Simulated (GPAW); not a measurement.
# Local fields in the response of diamond

Diamond (C) in the cubic space group Fd3̄m; a = 3.567 Å. The response was computed with LDA in GPAW, with local fields in the random-phase approximation (RPA), on a mesh of 24 × 24 × 24 k-points, with Lorentzian lines of 0.20 eV full width, widened afterwards by a Gaussian of 0.31 eV to dampen the ripples of the k-mesh.

An outer field makes the electrons answer unevenly within the cell, and that unevenness acts back on them. Leaving it out gives the dashed curve.

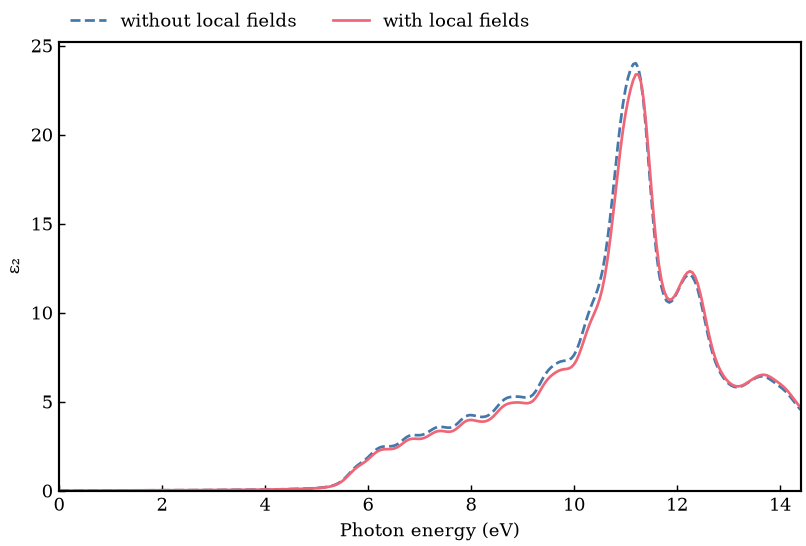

Local fields take the electrons' dielectric constant ε∞ from 5.59 to 5.48, a change of −1.9 %. Below 11.2 eV they shrink the area under ε₂ by 6 %; above it ε₂ grows, so strength moves to higher energies. The tallest peak of ε₂ stays near 11.2 eV while its height goes from 24.0 to 23.4.

Small bumps, above all near the onset, can be left over from the k-mesh. The attraction between electron and hole is left out; it would move strength to lower energies. The smallest gap of all, 4.10 eV on the mesh, is indirect; the weak absorption that sets in there needs phonons and is missing here. LDA as a rule gives too small gaps, so direct absorption probably starts at a higher energy in the real crystal.

Measured cost of this study's runs, whether or not they are used above (GPAW, LDA, C, 2 atoms, cutoff 450 eV), all on 1 thread of AMD EPYC 7R43 (Zen 3), shared host:

| run | k-mesh | local-field cutoff | wall time |
| --- | --- | --- | --- |
| SCF | 11×11×11 | – | 4.1 s |
| states at fixed density | 24×24×24 | – | 28 s |
| dielectric function | 24×24×24 | 60 eV | 4.8 s |

Each time is that of one step. Some steps read the files of earlier runs, which need not all be listed here.
